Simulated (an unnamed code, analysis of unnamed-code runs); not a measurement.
**How often does K try the jump in K2TiF6 (P-3m1)?**

Aim: the prefactor of a hop in K2TiF6 (P-3m1) (V_K hop (4.3 Å), charge −1) from the modes of the moving atom at the start and at the top of a path found beforehand. Model: a cell of 54 host atoms with 1 K taken out.

Main program and level: unnamed code; plane-wave PAW DFT, PBEsol; finite-difference force constants of the moving atom alone.

**1. Starting point**

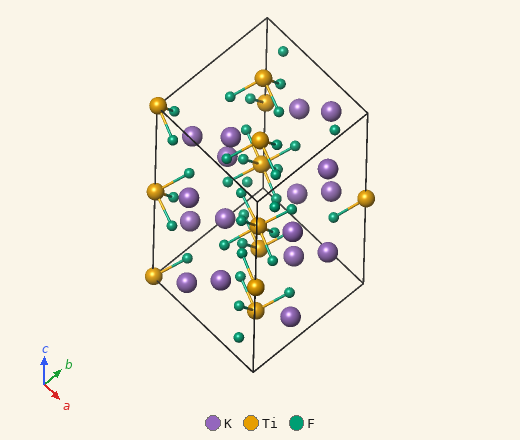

Start, viewed slightly off an axis; potassium purple, titanium orange, fluorine teal. Some periodic images of atoms are drawn too.

The cell holds 53 atoms: 11 K, 6 Ti and 36 F. Its edges and angles: a = 9.892 Å, b = 9.892 Å, c = 9.271 Å, α = 90.0°, β = 90.0°, γ = 120.0°. It derives from K2TiF6 (space group P-3m1). Nearest the centre at fractional (0.500, 0.500, 0.501): F52 at 2.05 Å, F15 at 2.06 Å, F49 at 2.06 Å, F11 at 2.06 Å, K2 at 2.10 Å, Ti34 at 2.88 Å, Ti35 at 2.88 Å, K29 at 3.42 Å. The cell carries charge −1.

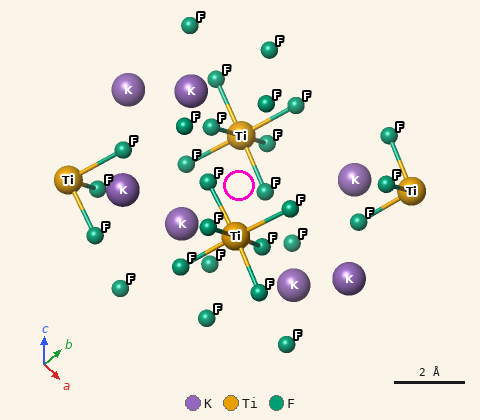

The atoms within 5 Å of the centre. A ring marks the middle of the ideal hop wherever no atom is near it.

The cell's shortest repeat is 9.3 Å.

**2. Vibrations of the moving atom at the start point**

Harmonic transition-state theory takes the prefactor from the modes at the minimum and at the top. Only the moving atom is displaced, by 0.02 Å, which takes six displaced runs and a reference; the host's atoms are held.

The input, qm1.start.modes/input.yaml:

```yaml
crystal:
  lattice:
    - [8.56710139, 4.94621829, 0.0]
    - [-8.56710139, 4.94621829, 0.0]
    - [0.0, 0.0, 9.27079575]
  atoms:
    - { symbol: K, position: [-0.00363263, 0.66666783, 0.35614142] }
    - { symbol: K, position: [0.33672584, 0.33649264, 0.35579507] }
    - { symbol: K, position: [0.66712101, -0.00314285, 0.35585773] }
    - { symbol: K, position: [0.00015961, 0.33370281, 0.15256413] }
    - { symbol: K, position: [0.33331405, -0.00036942, 0.1526739] }
    - { symbol: K, position: [0.66631262, 0.66652371, 0.14772489] }
    - { symbol: Ti, position: [0.00501351, 0.00510293, 0.00411383] }
    - { symbol: Ti, position: [0.32805277, 0.66649077, 0.00236497] }
    - { symbol: Ti, position: [0.66655534, 0.32810942, 0.003467] }
    - { symbol: F, position: [0.16430414, 0.00953808, 0.38687569] }
    - { symbol: F, position: [0.48267577, 0.66675805, 0.38088676] }
    - { symbol: F, position: [0.82176883, 0.32443508, 0.38643377] }
    - { symbol: F, position: [0.00972861, 0.16440485, 0.38694573] }
    - { symbol: F, position: [0.32398085, 0.82132644, 0.38518318] }
    - { symbol: F, position: [0.66621582, 0.48218905, 0.38191655] }
    - { symbol: F, position: [0.16946131, 0.51201348, 0.38507329] }
    - { symbol: F, position: [0.51235799, 0.16886809, 0.38631589] }
    - { symbol: F, position: [0.85088883, 0.85103688, 0.38248063] }
    - { symbol: F, position: [0.16214238, 0.16231236, 0.11573973] }
    - { symbol: F, position: [0.48538656, 0.8239182, 0.11558639] }
    - { symbol: F, position: [0.82357517, 0.48579456, 0.11676621] }
    - { symbol: F, position: [0.17089715, 0.66635126, 0.1142103] }
    - { symbol: F, position: [0.50905673, 0.32741405, 0.1170178] }
    - { symbol: F, position: [0.84787268, 0.00524348, 0.11759406] }
    - { symbol: F, position: [0.00512598, 0.84799474, 0.11768132] }
    - { symbol: F, position: [0.32842567, 0.50937498, 0.11572695] }
    - { symbol: F, position: [0.66735992, 0.17140365, 0.11523151] }
    - { symbol: K, position: [-0.0215489, 0.6666226, 0.83480517] }
    - { symbol: K, position: [0.35403314, 0.35405115, 0.83445596] }
    - { symbol: K, position: [0.66661092, -0.0211833, 0.83461035] }
    - { symbol: K, position: [6.967e-05, 0.33359032, 0.65133805] }
    - { symbol: K, position: [0.33338986, -0.0002973, 0.65126486] }
    - { symbol: Ti, position: [0.00300349, 0.00299636, 0.50002309] }
    - { symbol: Ti, position: [0.33052613, 0.6666473, 0.4984304] }
    - { symbol: Ti, position: [0.66667311, 0.33040225, 0.49953837] }
    - { symbol: F, position: [0.15955168, 0.00250901, 0.89007344] }
    - { symbol: F, position: [0.48625768, 0.66663967, 0.89362988] }
    - { symbol: F, position: [0.82394734, 0.33130993, 0.88936939] }
    - { symbol: F, position: [0.00241939, 0.15956033, 0.88994957] }
    - { symbol: F, position: [0.33008658, 0.82335494, 0.88831147] }
    - { symbol: F, position: [0.66577664, 0.48607461, 0.89501] }
    - { symbol: F, position: [0.17340248, 0.50920787, 0.8884757] }
    - { symbol: F, position: [0.50976907, 0.17306809, 0.88950985] }
    - { symbol: F, position: [0.84650024, 0.84654252, 0.89589044] }
    - { symbol: F, position: [0.16070866, 0.16055024, 0.6145398] }
    - { symbol: F, position: [0.48309158, 0.82841891, 0.60797348] }
    - { symbol: F, position: [0.82810144, 0.48327272, 0.60909664] }
    - { symbol: F, position: [0.17260384, 0.66656935, 0.61256367] }
    - { symbol: F, position: [0.50464894, 0.32075372, 0.6089473] }
    - { symbol: F, position: [0.85046439, 0.01220916, 0.60955692] }
    - { symbol: F, position: [0.01201189, 0.85026843, 0.60946048] }
    - { symbol: F, position: [0.32134689, 0.50491481, 0.60795372] }
    - { symbol: F, position: [0.66711878, 0.17291278, 0.6139285] }
  symmetry: { detect: false }
total_charge: -1
basis:
  ecutwfc: 420
  xc_grid: 2
hamiltonian:
  xc: pbesol
kpoints:
  mp_grid: { grid: [1, 1, 1], shift: [0.25, 0.25, 0.25] }
scf:
  occupations: { method: fixed }
  max_iter: 120
phonons:
  supercell: [1, 1, 1]
  displaced_sites: [1]
  amplitude: 0.02
```

On the command line:

```bash
dft run input.yaml --threads 4 --pin off --max-ram 14131MiB --backend cpu --events-out ev --progress --plain --runs-dir out
```

Numbers of over 12 decimals in the logs are rounded to 6 here.

The program printed:

```text
[... repeated set-up lines and file paths are left out, and long positions are rounded to six places ...]
Engine: dft, aarch64-unknown-linux-gnu
Pseudopotentials: kind: paw
Pseudopotential: K, paw, valence charge 9, recommended cutoff 420 eV (normal), K.paw
Pseudopotential: Ti, paw, valence charge 12, recommended cutoff 420 eV (normal), Ti.paw
Pseudopotential: F, paw, valence charge 7, recommended cutoff 420 eV (normal), F.paw
Functional definition: PBEsol
  exchange = pbesol_x
  correlation = pbesol_c
Crystal: 53 atoms, lattice volume = 785.695 Å³
Basis set: ecut = 420 eV, 15427 PW (Γ), exchange–correlation on 144×144×128 points (8 copies of the dense FFT grid, shifted against one another)
Bands: 265, of which v1, the nominal top of the filled ones, is band 212 counted from 1 (211 counted from 0)
Symmetry: 1 space group operations
k-points: 1
Non-local potential: K, projectors of the file, l = 0: 3, l = 1: 2, l = 2: 2
Non-local potential: Ti, projectors of the file, l = 0: 3, l = 1: 2, l = 2: 3, l = 3: 1
Non-local potential: F, projectors of the file, l = 0: 2, l = 1: 2, l = 2: 1
PAW form: soft (Blöchl's): semilocal exchange-correlation on the pseudo side does not see the compensation charge
PAW frozen core: K, regenerated for the run's functional, and the local potential with it (the file was generated under x = pbe(κ = 0.804, μ = 0.219515), c = pbe(β = 0.066725))
PAW frozen core: Ti, regenerated for the run's functional, and the local potential with it (the file was generated under x = pbe(κ = 0.804, μ = 0.219515), c = pbe(β = 0.066725))
PAW frozen core: F, regenerated for the run's functional, and the local potential with it (the file was generated under x = pbe(κ = 0.804, μ = 0.219515), c = pbe(β = 0.066725))
PAW one-centre angular grid: K, 110 points (default); XC on 64 Gauss nodes
PAW one-centre angular grid: Ti, 590 points (default); XC on 64 Gauss nodes
PAW one-centre angular grid: F, 110 points (default); XC on 64 Gauss nodes
Initial density: superposition of atomic densities (neutral atoms scaled as one to the charged cell's electrons: chi_scale 0, normalization atom), corrected by the library's trained network
Initial wavefunctions: pseudopotential atomic-orbital guess
Functional: x = pbesol(κ = 0.804, μ = 0.123457), c = pbesol(β = 0.046)
SCF iter   1: F=—  HF=-60403.990544 eV  |F-HF|=—  |Δ(HF+E_count)|=         —  Δρ=1.76e-2  dr2=1.48e0  ethr=1.77e-3  ⟨swp⟩=4.0  Hψ=953  notcnv=0  defer=35
preconditioner: auto → Resta (q_TF=auto, 2.462 Å⁻¹)  ε∞=3.7  [insulator: Δε(μ)=4.898 eV  Ē_g=15.647 eV  n_scr=198 (ndim 8)  ℏωp=25.7 eV  f_vac=0.111  ε∞_Penn≈3.7]
SCF iter   2: F=—  HF=-60403.601682 eV  |F-HF|=—  |Δ(HF+E_count)|=   3.89e-1  Δρ=5.35e-3  dr2=2.31e-1  ethr=3.48e-4  ⟨swp⟩=2.0  Hψ=488  notcnv=0  defer=35
SCF iter   3: F=—  HF=-60403.558256 eV  |F-HF|=—  |Δ(HF+E_count)|=   4.34e-2  Δρ=1.76e-3  dr2=2.35e-2  ethr=5.44e-5  ⟨swp⟩=3.0  Hψ=456  notcnv=0  defer=51
SCF iter   4: F=—  HF=-60403.556160 eV  |F-HF|=—  |Δ(HF+E_count)|=   2.10e-3  Δρ=6.70e-4  dr2=3.62e-3  ethr=5.55e-6  ⟨swp⟩=2.0  Hψ=334  notcnv=0  defer=51
SCF iter   5: F=—  HF=-60403.556836 eV  |F-HF|=—  |Δ(HF+E_count)|=   6.76e-4  Δρ=2.15e-4  dr2=3.45e-4  ethr=8.54e-7  ⟨swp⟩=2.0  Hψ=420  notcnv=0  defer=51
SCF iter   6: F=—  HF=-60403.556889 eV  |F-HF|=—  |Δ(HF+E_count)|=   5.33e-5  Δρ=1.16e-4  dr2=8.22e-5  ethr=8.14e-8  ⟨swp⟩=2.0  Hψ=404  notcnv=0  defer=35
SCF iter   7: F=—  HF=-60403.556869 eV  |F-HF|=—  |Δ(HF+E_count)|=   2.02e-5  Δρ=2.20e-5  dr2=6.39e-6  ethr=1.94e-8  ⟨swp⟩=2.0  Hψ=386  notcnv=0  defer=35
SCF iter   8: F=—  HF=-60403.556867 eV  |F-HF|=—  |Δ(HF+E_count)|=   1.87e-6  Δρ=8.39e-6  dr2=7.01e-7  ethr=1.51e-9  ⟨swp⟩=2.0  Hψ=371  notcnv=0  defer=35
SCF iter   9: F=—  HF=-60403.556867 eV  |F-HF|=—  |Δ(HF+E_count)|=   8.62e-8  Δρ=1.03e-5  dr2=6.45e-7  ethr=1.65e-10  ⟨swp⟩=2.0  Hψ=407  notcnv=0  defer=35
SCF iter  10: F=—  HF=-60403.556867 eV  |F-HF|=—  |Δ(HF+E_count)|=   1.53e-7  Δρ=1.75e-6  dr2=3.24e-8  ethr=1.52e-10  ⟨swp⟩=2.0  Hψ=396  notcnv=0  defer=35
[...]
SCF 1 converged in 13 iterations: F = -60403.556867 eV  dr2 = 4.30e-10
  greatest PAW one-centre occupation: 0.999 electrons in one spin orbital (limit 2), on the Ti atom at site 34 (counted from 0), in its partial waves of l = 0
Initial density: handed on by an earlier stage of this run
Initial wavefunctions: those handed on with the density
[...]
SCF 2 converged in 11 iterations: F = -60403.556492 eV  dr2 = 2.76e-11
[...]
SCF 3 converged in 7 iterations: F = -60403.556530 eV  dr2 = 5.18e-11
[...]
SCF 4 converged in 11 iterations: F = -60403.556521 eV  dr2 = 3.69e-11
[...]
SCF 5 converged in 7 iterations: F = -60403.556398 eV  dr2 = 4.89e-11
[...]
SCF iter  10: F=—  HF=-60403.556569 eV  |F-HF|=—  |Δ(HF+E_count)|=   1.21e-9  Δρ=2.15e-7  dr2=3.84e-10  ethr=1.00e-12  ⟨swp⟩=2.0  Hψ=369  notcnv=0  defer=35
SCF iter  11: F=-60403.556569 eV  HF=-60403.556569 eV  |F-HF|=2.91e-11  |Δ(HF+E_count)|=  2.26e-10  Δρ=7.90e-8  dr2=5.09e-11  ethr=1.00e-12  ⟨swp⟩=4.0  Hψ=763  notcnv=0
SCF 6 converged in 11 iterations: F = -60403.556569 eV  dr2 = 5.09e-11
iter 1 solved again at ethr=1.01e-9 eV; its pass at ethr=3.10e-3 eV (dr2=4.27e-6 eV) is discarded
SCF iter   1: F=—  HF=-60403.556686 eV  |F-HF|=—  |Δ(HF+E_count)|=         —  Δρ=1.92e-5  dr2=1.80e-6  ethr=1.01e-9  ⟨swp⟩=3.0  Hψ=1016  notcnv=0  defer=35
SCF iter   2: F=—  HF=-60403.556638 eV  |F-HF|=—  |Δ(HF+E_count)|=   4.84e-5  Δρ=9.98e-6  dr2=5.03e-7  ethr=4.26e-10  ⟨swp⟩=2.0  Hψ=418  notcnv=0  defer=35
SCF iter   3: F=—  HF=-60403.556638 eV  |F-HF|=—  |Δ(HF+E_count)|=   9.43e-8  Δρ=4.84e-6  dr2=1.40e-7  ethr=1.19e-10  ⟨swp⟩=2.0  Hψ=417  notcnv=0  defer=35
SCF iter   4: F=—  HF=-60403.556637 eV  |F-HF|=—  |Δ(HF+E_count)|=   2.97e-8  Δρ=1.21e-6  dr2=1.04e-8  ethr=3.29e-11  ⟨swp⟩=2.0  Hψ=415  notcnv=0  defer=35
SCF iter   5: F=—  HF=-60403.556637 eV  |F-HF|=—  |Δ(HF+E_count)|=   1.37e-9  Δρ=5.23e-7  dr2=2.17e-9  ethr=2.44e-12  ⟨swp⟩=2.0  Hψ=396  notcnv=0  defer=35
SCF iter   6: F=—  HF=-60403.556637 eV  |F-HF|=—  |Δ(HF+E_count)|=  2.04e-10  Δρ=3.29e-7  dr2=7.28e-10  ethr=1.00e-12  ⟨swp⟩=2.0  Hψ=298  notcnv=0  defer=35
SCF iter   7: F=-60403.556637 eV  HF=-60403.556637 eV  |F-HF|=5.09e-11  |Δ(HF+E_count)|=  2.91e-11  Δρ=7.86e-8  dr2=4.63e-11  ethr=1.00e-12  ⟨swp⟩=3.0  Hψ=808  notcnv=0
SCF 7 converged in 7 iterations: F = -60403.556637 eV  dr2 = 4.63e-11
SCF converged after 13 iterations
Free energy (F): -60403.556867 eV
Harris-Foulkes:  -60403.556867 eV  (|F-HF|=9.46e-11)
Internal energy: -60403.556867 eV  (E = F + TS)
E sigma→0 (E₀):  -60403.556867 eV
Fermi energy:    1.274382 eV
--- Per-component energies (eV) ---
  E_band       = -4089.430726
  E_kinetic    = 11852.242851
  E_local      = -37464.012695  (includes V_loc(G=0)·N_el)
  E_nonlocal   = 2818.552234
  E_hartree    = 14291.981409
  E_xc         = -4895.330491
  E_vxc        = -6200.645781  (∫ρ·V_xc dr)
  E_paw        = -21463.376938  (= ΣΔE_a)
  E_vpaw       = -3679.603573  (= ΣTr[D̂ρ^β])
  E_aug_tail   = 0.072913  (compensation charges beyond the density's cutoff)
  E_ewald      = -25547.237127
  E_core_change = 3.550978  (= ΣΔE_core)
  E_smearing   = -0.000000  (= −TS)
  E_closure    = -0.000000  (closes the sum)
  E_deformation_potential = -12.705293  (in the stress; not in F)
  Σ components = -60403.556867   (vs F -60403.556867, Δ=0.00e0)
--- Forces (eV/Å), atoms counted from 1 ---
  atom   1  K     -0.00219009    -0.00073480    -0.00368482
  atom   2  K     -0.00096150     0.00293747    -0.00180040
  [... 8 atoms left out ...]
  atom  11  F     -0.00262775    -0.00171491     0.00124992
  [... 3 atoms left out ...]
  atom  15  F      0.00334397    -0.00063830     0.00045313
  [... 13 atoms left out ...]
  atom  29  K     -0.00115390     0.00199619    -0.00054825
  [... 4 atoms left out ...]
  atom  34  Ti     0.00629938     0.00520517     0.00314309
  atom  35  Ti    -0.00630001     0.00258718     0.00055959
  [... 10 atoms left out ...]
  atom  46  F      0.00060575    -0.00560008    -0.00010058
  atom  47  F     -0.00038544    -0.00421310    -0.00112810
  [... 1 atom left out ...]
  atom  49  F      0.00249657     0.00453875    -0.00067547
  [... 2 atoms left out ...]
  atom  52  F     -0.00256365     0.00320437     0.00013994
  [... 1 atom left out ...]
  max |Σ_I F_I| component: 1.52e-6 eV/Å
--- Band table (eV) ---
  k-point 0: bands = ["-53.6218", "-53.6214", "-53.6213", "-53.5894", [... 257 left out ...] "12.6438", "12.6904", "12.7152", "12.7735"]
--- Phonons: 6 displaced members + reference (amplitude 0.02 Å, Σ member SCF iterations 54) ---
  symmetry images taken by strict's conditions (phonons.symmetry_images: auto; settled by no image being taken that strict refuses)
  force constants formed among 1 of 53 sites (K 1); the other 52 at rest. The modes move the named sites alone.
  the frequencies, the zero-point energy and the sums are of the block with the acoustic sum rule laid on its rows. Row sums over every site: 9.5e-5 eV/Å² at the most
  transpose residual: 7.3e-5 eV/Å²
  largest component of a force at the reference: 2.9e-3 eV/Å on a named site, 8.0e-3 eV/Å on a site at rest
  frequencies among the named sites at Γ of the cell (cm⁻¹): 95.58 111.23 119.14
  unstable modes among the named sites: 0
  frequencies as built, with no sum rule (cm⁻¹): 95.58 111.23 119.14
  zero-point energy: 0.020206 eV/cell   skipped modes (ω ≤ 0): 0
  not written: the harmonic force-constant file, the file of eigenvectors (these modes' are written with the force constants), the density of states and the dispersion, which are of every site
```

Elapsed: 70 s, on 4 threads of Arm Neoverse V2, shared host; peak memory 1.4 GiB; 4.4 min of CPU time.

Reading the cycles: dr2 is the Hartree energy of the density residual (eV), the measure of convergence; HF is the Harris–Foulkes estimate of the energy, which meets the free energy F at convergence.

This step gave:

```yaml
free_energy: -60403.5569 eV
frequencies_of_moving_atom: 95.58, 111.2, 119.1 cm⁻¹ (negative: imaginary)
```

The three modes are 96, 111 and 119 cm⁻¹: all real, a minimum for this atom with the others held.

[end of part 1 of 2]

[Logs are printed without paths, hosts, clocks, repeated set-up lines and the standing remarks that a program may print on its own settings, such as how far it seeks lower states.]

[Hosts, paths, dates, database ids (printed as entryN), source tags and the programs' standing remarks are cut or masked in the printed files.]
